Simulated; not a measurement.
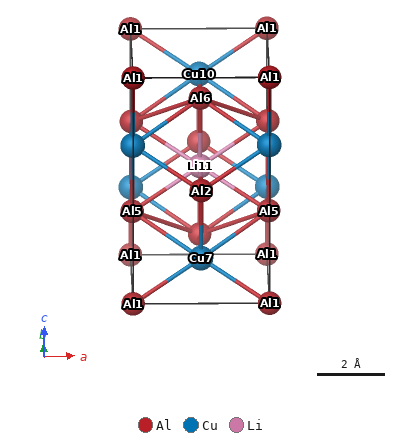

The starting structure (ball-and-stick view of the cell of the calculation, seen at an oblique angle; atoms are numbered from 1 in the order of the input). An atom can appear more than once, as a periodic image.

**Geometry relaxation of LiAl₆Cu₄ (part 1 of 2)**

- system: LiAl₆Cu₄ (defect cell, 11 atoms in the cell)
- method: DFT PBEsol, scalar-relativistic, plane waves, PAW, PAW set soft_1, no spin polarisation

The structure derives from a Materials Project entry. Figures and captions count atoms from 1; the log counts them from 0 in places.

What the program printed
```
Warning: [file] the record states the generating functional pbe (its physics header spells it `PBE`), which answers neither for hamiltonian.xc's functional nor for the pbesol family's — results may be inconsistent (PPs are generated against a specific XC)
Warning: [file] the record states the generating functional pbe (its physics header spells it `PBE`), which answers neither for hamiltonian.xc's functional nor for the pbesol family's — results may be inconsistent (PPs are generated against a specific XC)
Warning: [file] the record states the generating functional pbe (its physics header spells it `PBE`), which answers neither for hamiltonian.xc's functional nor for the pbesol family's — results may be inconsistent (PPs are generated against a specific XC)
Warning: output.stress: scf.convergence.dr2_threshold = 1e-7 eV (the SCF's general default) is looser than the 1.1e-9 eV advised for a printed stress (1e-10 eV for each atom of the cell: 11). What an SCF threshold leaves in a stress goes as its square root, and in the free energy as the threshold itself, and one threshold admits the most on a small cell: of the crystals measured, under no hybrid functional and no lock of the moments, on runs that ended without the residual-converged pass, on stresses that held no estimate of that error, the worst erred by over 100 MPa in a component at 1e-7 eV an atom and by under 5 at 1e-10. Every solve of this run answers to scf.convergence.dr2_threshold, and the tensor of one is reported: a single SCF on the reported geometry and on this run's grids (its basis.xc_grid and basis.ecutrho_ratio typed), with scf.convergence.dr2_threshold at 1.1e-9 eV or tighter, prints it and tightens no other solve. Else set scf.convergence.dr2_threshold to 1.1e-9 eV or tighter. The threshold is an SCF's pass mark: one that does not reach it within its budget of iterations ends unconverged, or closes short of it on a stop that the run arms, and scf.convergence.dr2_threshold's page says what that costs each kind of run
Engine: dft, aarch64-unknown-linux-gnu
Pseudopotentials: kind: paw
Pseudopotential: Al, paw, valence charge 3, recommended cutoff 420 eV (normal), [file]
Pseudopotential: Cu, paw, valence charge 19, recommended cutoff 420 eV (normal), [file]
Pseudopotential: Li, paw, valence charge 3, recommended cutoff 420 eV (normal), [file]
Functional definition: PBEsol
  exchange = pbesol_x
  correlation = pbesol_c
Crystal: 11 atoms, lattice volume = 144.957 Å³
Basis set: ecut = 420 eV, 2803 PW (Γ), exchange–correlation on 60×72×96 points (8 copies of the dense FFT grid, shifted against one another)
Bands: 60, of which v1, the nominal top of the filled ones, is band 49 counted from 1 (48 counted from 0)
Symmetry: 2 space group operations
Space group: Pm (ITA 6), of the structure as read, at distance tolerance 5.3e-5 Å
k-points: 70 of 192 (time reversal used)
Non-local potential: Al, projectors of the file, l = 0: 2, l = 1: 2, l = 2: 1
Non-local potential: Cu, projectors of the file, l = 0: 3, l = 1: 2, l = 2: 3, l = 3: 1
Non-local potential: Li, projectors of the file, l = 0: 3, l = 1: 2, l = 2: 1
PAW form: soft (Blöchl's): semilocal exchange-correlation on the pseudo side does not see the compensation charge
PAW frozen core: Al, regenerated for the run's functional, and the local potential with it (the file was generated under x = pbe(κ = 0.804, μ = 0.2195149727645171), c = pbe(β = 0.06672455060314922))
PAW frozen core: Cu, regenerated for the run's functional, and the local potential with it (the file was generated under x = pbe(κ = 0.804, μ = 0.2195149727645171), c = pbe(β = 0.06672455060314922))
PAW one-centre angular grid: Al, 110 points (default); XC on 64 Gauss nodes
PAW one-centre angular grid: Cu, 590 points (default); XC on 64 Gauss nodes
PAW one-centre angular grid: Li, 110 points (default); XC on 64 Gauss nodes
Initial density: superposition of atomic densities (chi_scale 0.1, normalization cell, long waves kept (reshape's long-wave potential 0.05 eV rms))
Initial wavefunctions: pseudopotential atomic-orbital guess
Functional: x = pbesol(κ = 0.804, μ = 0.12345679012345678), c = pbesol(β = 0.046)
SCF iter   1: F=—  HF=-29723.399071 eV  |F-HF|=—  |Δ(HF+E_count)|=         —  Δρ=3.78e-1  dr2=1.56e2  ethr=3.10e-3  ⟨swp⟩=10.4  Hψ=19922  notcnv=0
preconditioner: auto → Kerker (q_TF=auto, 2.552 Å⁻¹)  [metal: Δε(μ)=0.048 eV  Ē_g=6.301 eV  σ=0.150 eV  W_gap=0.18  n_scr=38 (ndim 8)  ℏωp=24.5 eV  f_vac=0.000  D(μ)=2.92/eV (n_scr^D=16)]
SCF iter   2: F=—  HF=-29710.709492 eV  |F-HF|=—  |Δ(HF+E_count)|=    1.27e1  Δρ=1.26e-1  dr2=2.39e1  ethr=3.10e-3  ⟨swp⟩=2.9  Hψ=9025  notcnv=0  defer=223
SCF iter   3: F=—  HF=-29707.790988 eV  |F-HF|=—  |Δ(HF+E_count)|=    2.92e0  Δρ=6.06e-2  dr2=6.25e0  ethr=3.10e-3  ⟨swp⟩=3.0  Hψ=7181  notcnv=0  defer=259
SCF iter   4: F=—  HF=-29706.956004 eV  |F-HF|=—  |Δ(HF+E_count)|=   8.35e-1  Δρ=1.52e-2  dr2=6.74e-1  ethr=3.10e-3  ⟨swp⟩=2.4  Hψ=6349  notcnv=0  defer=262
SCF iter   5: F=—  HF=-29706.866892 eV  |F-HF|=—  |Δ(HF+E_count)|=   8.91e-2  Δρ=1.10e-2  dr2=1.01e-1  ethr=6.94e-4  ⟨swp⟩=2.1  Hψ=6838  notcnv=0  defer=274
SCF iter   6: F=—  HF=-29706.846324 eV  |F-HF|=—  |Δ(HF+E_count)|=   2.06e-2  Δρ=2.08e-3  dr2=5.68e-3  ethr=1.04e-4  ⟨swp⟩=2.1  Hψ=5936  notcnv=0  defer=273
SCF iter   7: F=—  HF=-29706.848267 eV  |F-HF|=—  |Δ(HF+E_count)|=   1.94e-3  Δρ=8.76e-4  dr2=1.54e-3  ethr=5.86e-6  ⟨swp⟩=2.0  Hψ=6044  notcnv=0  defer=272
SCF iter   8: F=—  HF=-29706.847951 eV  |F-HF|=—  |Δ(HF+E_count)|=   3.16e-4  Δρ=1.78e-4  dr2=5.85e-5  ethr=1.59e-6  ⟨swp⟩=2.3  Hψ=6129  notcnv=0  defer=272
SCF iter   9: F=-29706.847938 eV  HF=-29706.847940 eV  |F-HF|=1.41e-6  |Δ(HF+E_count)|=   1.09e-5  Δρ=3.63e-5  dr2=2.70e-6  ethr=2.32e-8  ⟨swp⟩=16.8  Hψ=38527  notcnv=0
SCF 1 converged in 9 iterations: F = -29706.847938 eV  dr2 = 2.70e-6
  greatest PAW one-centre occupation: 1.000 electrons in one spin orbital (limit 2), on the Li atom at site 10 (counted from 0), in its partial waves of l = 0
relax step   1: F+E_penalty+E_count = -29706.84793830 eV  Δ(F+E_penalty+E_count) = +0.000e0 eV  max|allowed force component| = 7.497e-1 eV/Å  Δτ_max = 0.0000 Å  (9 SCF iters, dr2 threshold 2.25e-5 eV, accepted)
Initial density: handed on by an earlier stage of this run
Initial wavefunctions: those handed on with the density
iter 1 solved again at ethr=1.04e-4 eV; its pass at ethr=3.10e-3 eV (dr2=1.01e-1 eV) is discarded
SCF iter   1: F=—  HF=-29707.050161 eV  |F-HF|=—  |Δ(HF+E_count)|=         —  Δρ=6.69e-3  dr2=9.86e-2  ethr=1.04e-4  ⟨swp⟩=1.0  Hψ=14135  notcnv=0  defer=274
preconditioner: auto → Kerker (q_TF=auto, 2.552 Å⁻¹)  [metal: Δε(μ)=0.007 eV  Ē_g=7.695 eV  σ=0.150 eV  W_gap=0.03  n_scr=38 (ndim 8)  ℏωp=24.5 eV  f_vac=0.000  D(μ)=3.08/eV (n_scr^D=16)]
SCF iter   2: F=—  HF=-29707.032913 eV  |F-HF|=—  |Δ(HF+E_count)|=   1.72e-2  Δρ=3.70e-3  dr2=4.31e-2  ethr=1.02e-4  ⟨swp⟩=1.0  Hψ=3910  notcnv=0  defer=274
SCF iter   3: F=—  HF=-29707.023563 eV  |F-HF|=—  |Δ(HF+E_count)|=   9.35e-3  Δρ=1.64e-3  dr2=4.10e-3  ethr=4.44e-5  ⟨swp⟩=2.2  Hψ=6606  notcnv=0  defer=274
SCF iter   4: F=—  HF=-29707.022799 eV  |F-HF|=—  |Δ(HF+E_count)|=   7.64e-4  Δρ=6.52e-4  dr2=1.05e-3  ethr=4.23e-6  ⟨swp⟩=2.0  Hψ=5696  notcnv=0  defer=274
SCF iter   5: F=—  HF=-29707.022589 eV  |F-HF|=—  |Δ(HF+E_count)|=   2.10e-4  Δρ=1.15e-4  dr2=8.56e-5  ethr=1.08e-6  ⟨swp⟩=2.4  Hψ=5348  notcnv=0  defer=274
SCF iter   6: F=-29707.022564 eV  HF=-29707.022573 eV  |F-HF|=9.37e-6  |Δ(HF+E_count)|=   1.55e-5  Δρ=8.70e-5  dr2=9.53e-6  ethr=3.62e-8  ⟨swp⟩=15.0  Hψ=37157  notcnv=0
SCF 2 converged in 6 iterations: F = -29707.022564 eV  dr2 = 9.53e-6
relax step   2: F+E_penalty+E_count = -29707.02256392 eV  Δ(F+E_penalty+E_count) = -1.746e-1 eV  max|allowed force component| = 2.869e-1 eV/Å  Δτ_max = 0.0777 Å  (6 SCF iters, dr2 threshold 3.51e-5 eV, accepted)
SCF iter   1: F=—  HF=-29707.087665 eV  |F-HF|=—  |Δ(HF+E_count)|=         —  Δρ=7.11e-3  dr2=6.03e-2  ethr=6.23e-4  ⟨swp⟩=3.9  Hψ=9375  notcnv=0  defer=277
preconditioner: auto → Kerker (q_TF=auto, 2.552 Å⁻¹)  [metal: Δε(μ)=0.004 eV  Ē_g=7.701 eV  σ=0.150 eV  W_gap=0.02  n_scr=38 (ndim 8)  ℏωp=24.5 eV  f_vac=0.000  D(μ)=3.11/eV (n_scr^D=16)]
SCF iter   2: F=—  HF=-29707.072566 eV  |F-HF|=—  |Δ(HF+E_count)|=   1.51e-2  Δρ=3.72e-3  dr2=2.00e-2  ethr=6.21e-5  ⟨swp⟩=1.0  Hψ=4836  notcnv=0  defer=273
SCF iter   3: F=—  HF=-29707.066953 eV  |F-HF|=—  |Δ(HF+E_count)|=   5.61e-3  Δρ=1.34e-3  dr2=2.43e-3  ethr=2.06e-5  ⟨swp⟩=2.0  Hψ=6601  notcnv=0  defer=273
SCF iter   4: F=—  HF=-29707.066528 eV  |F-HF|=—  |Δ(HF+E_count)|=   4.25e-4  Δρ=4.46e-4  dr2=4.48e-4  ethr=2.50e-6  ⟨swp⟩=2.0  Hψ=5654  notcnv=0  defer=273
SCF iter   5: F=—  HF=-29707.066458 eV  |F-HF|=—  |Δ(HF+E_count)|=   7.02e-5  Δρ=1.87e-4  dr2=4.16e-5  ethr=4.61e-7  ⟨swp⟩=2.0  Hψ=5655  notcnv=0  defer=273
SCF iter   6: F=-29707.066450 eV  HF=-29707.066454 eV  |F-HF|=4.14e-6  |Δ(HF+E_count)|=   3.98e-6  Δρ=2.70e-5  dr2=4.93e-6  ethr=5.30e-9  ⟨swp⟩=13.2  Hψ=30686  notcnv=0
SCF 3 converged in 6 iterations: F = -29707.066450 eV  dr2 = 4.93e-6
relax step   3: F+E_penalty+E_count = -29707.06645015 eV  Δ(F+E_penalty+E_count) = -4.389e-2 eV  max|allowed force component| = 7.494e-2 eV/Å  Δτ_max = 0.0599 Å  (6 SCF iters, dr2 threshold 5.15e-6 eV, accepted)
SCF iter   1: F=—  HF=-29707.070226 eV  |F-HF|=—  |Δ(HF+E_count)|=         —  Δρ=1.90e-3  dr2=2.82e-3  ethr=2.82e-5  ⟨swp⟩=2.0  Hψ=8104  notcnv=0  defer=292
preconditioner: auto → Kerker (q_TF=auto, 2.552 Å⁻¹)  [metal: Δε(μ)=0.007 eV  Ē_g=7.710 eV  σ=0.150 eV  W_gap=0.03  n_scr=38 (ndim 8)  ℏωp=24.5 eV  f_vac=0.000  D(μ)=3.10/eV (n_scr^D=16)]
SCF iter   2: F=—  HF=-29707.069286 eV  |F-HF|=—  |Δ(HF+E_count)|=   9.39e-4  Δρ=1.02e-3  dr2=8.80e-4  ethr=2.91e-6  ⟨swp⟩=1.0  Hψ=4830  notcnv=0  defer=292
SCF iter   3: F=—  HF=-29707.068965 eV  |F-HF|=—  |Δ(HF+E_count)|=   3.21e-4  Δρ=2.58e-4  dr2=6.72e-5  ethr=9.07e-7  ⟨swp⟩=2.1  Hψ=6734  notcnv=0  defer=292
SCF iter   4: F=—  HF=-29707.068945 eV  |F-HF|=—  |Δ(HF+E_count)|=   2.01e-5  Δρ=9.26e-5  dr2=1.20e-5  ethr=6.92e-8  ⟨swp⟩=2.1  Hψ=5868  notcnv=0  defer=292
SCF iter   5: F=—  HF=-29707.068943 eV  |F-HF|=—  |Δ(HF+E_count)|=   1.61e-6  Δρ=1.69e-5  dr2=8.06e-7  ethr=1.24e-8  ⟨swp⟩=2.0  Hψ=5885  notcnv=0  defer=292
SCF iter   6: F=—  HF=-29707.068943 eV  |F-HF|=—  |Δ(HF+E_count)|=   1.90e-7  Δρ=1.00e-5  dr2=1.17e-7  ethr=8.31e-10  ⟨swp⟩=2.0  Hψ=5923  notcnv=0  defer=292
SCF iter   7: F=-29707.068943 eV  HF=-29707.068943 eV  |F-HF|=1.01e-7  |Δ(HF+E_count)|=   1.62e-8  Δρ=8.67e-6  dr2=7.31e-8  ethr=1.03e-10  ⟨swp⟩=12.6  Hψ=24983  notcnv=0
SCF 4 converged in 7 iterations: F = -29707.068943 eV  dr2 = 7.31e-8
relax step   4: F+E_penalty+E_count = -29707.06894289 eV  Δ(F+E_penalty+E_count) = -2.493e-3 eV  max|allowed force component| = 2.518e-2 eV/Å  Δτ_max = 0.0141 Å  (7 SCF iters, accepted)
```

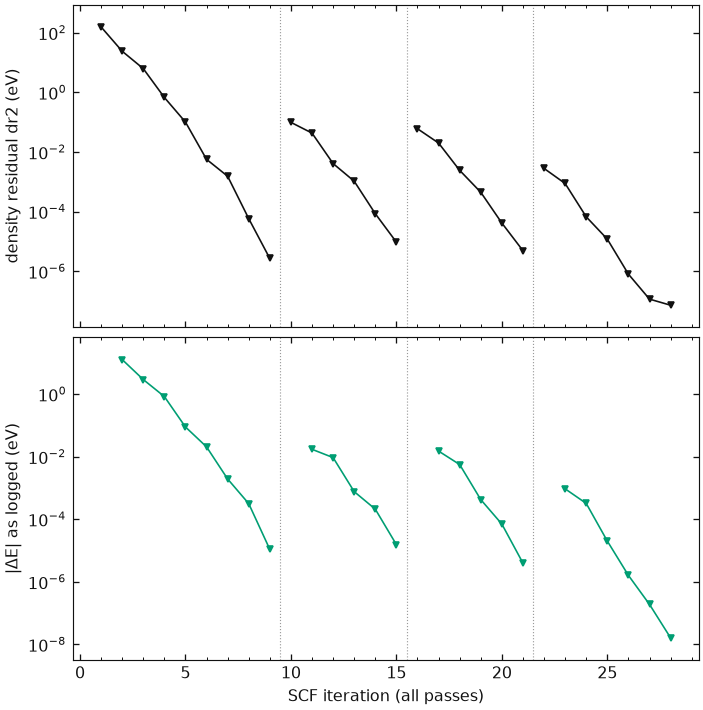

Convergence of the self-consistent field: density residual dr2 and size of the energy change against the SCF iteration. The dotted lines part the SCF passes of the relaxation: geometry steps, rejected trials and re-solves on a re-selected basis. The passes take 9, 6, 6 and 7 iterations.

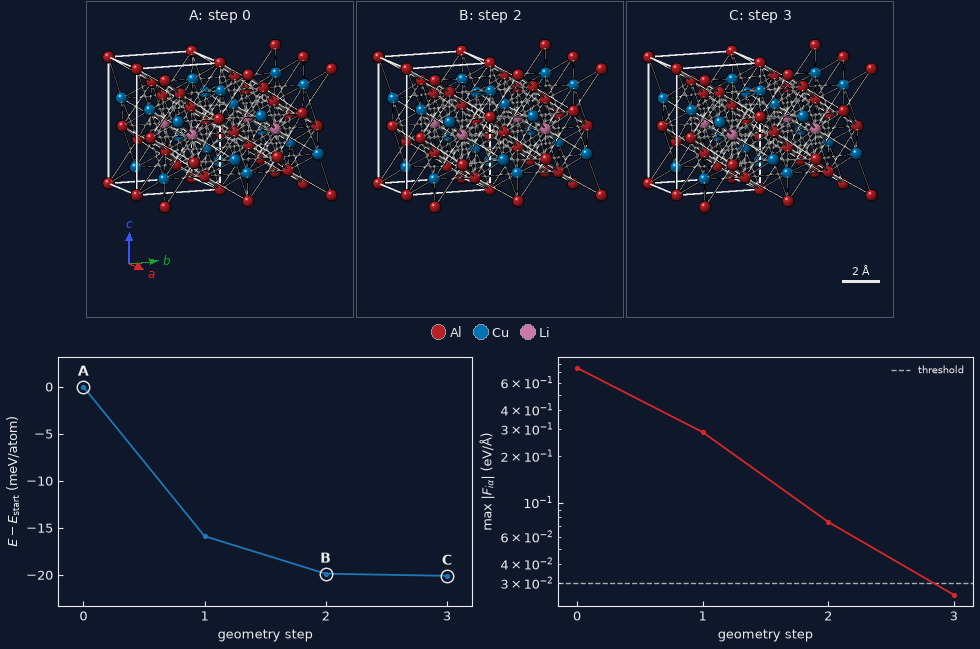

Frames of the relaxation (ball-and-stick view of the cell of the calculation, repeated 2 × 2 × 1, seen slightly off an axis) above the curves, on which the letters mark them (the first geometry is step 0 here and step 1 in the log).

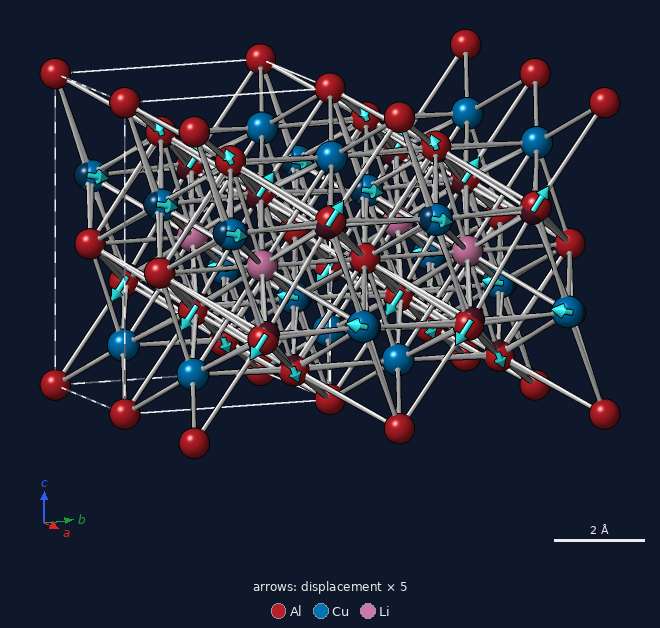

Start (faint) and end (solid) with the displacements as teal arrows, magnified 5 times (ball-and-stick view of the cell of the calculation, repeated 2 × 2 × 1, seen slightly off an axis). The largest moves, 0.14 Å, are those of Al4 and Al5. Largest moves by element: Al 0.14 Å, Cu 0.11 Å. Li stays in place. The lattice vectors keep their values. Distances before and after: Al4–Al5 2.791 → 3.074 Å, Al1–Al4 2.944 → 2.802 Å, Al3–Al6 2.791 → 2.698 Å, Al4–Cu10 2.556 → 2.465 Å. After 3 geometry steps the energy has fallen by 20.1 meV per atom. Largest force component: 0.75 eV/Å at the start, 0.025 eV/Å at the end. (Atoms are counted from 1 in the order of the input.)

```
SCF converged after 7 iterations
Free energy (F): -29707.068943 eV
Harris-Foulkes:  -29707.068943 eV  (|F-HF|=1.01e-7)
Internal energy: -29707.033993 eV  (E = F + TS)
E sigma→0 (E₀):  -29707.051468 eV
Entropy (-TS):   -0.034950 eV (-3.177 meV/atom)
Fermi energy:    11.713006 eV
--- Per-component energies (eV) ---
  E_band       = -1892.782292
  E_kinetic    = 1220.009302
  E_local      = -24603.790088  (includes V_loc(G=0)·N_el)
  E_nonlocal   = 3579.306082
  E_hartree    = 10716.669664
  E_xc         = -518.609908
  E_vxc        = -557.642057  (∫ρ·V_xc dr)
  E_paw        = -9860.201250  (= ΣΔE_a)
  E_vpaw       = -2964.019467  (= ΣTr[D̂ρ^β])
  E_aug_tail   = 0.004324  (compensation charges beyond the density's cutoff)
  E_ewald      = -10241.361763
  E_core_change = 0.939645  (= ΣΔE_core)
  E_smearing   = -0.034950  (= −TS)
  E_closure    = -0.000000  (closes the sum)
  Σ components = -29707.068943   (vs F -29707.068943, Δ=0.00e0)
```

The PBEsol relaxation behind this (11 atoms in its input) took 86 s of wall time on 4 threads of Arm Neoverse V1, with a peak memory of 0.78 GiB. The command was `dft run input.yaml --threads 4 --pin off --max-ram 8192MiB --backend cpu --events-out ev --progress --plain --runs-dir out`. The host was shared, so the time is rough. The program was a development build.
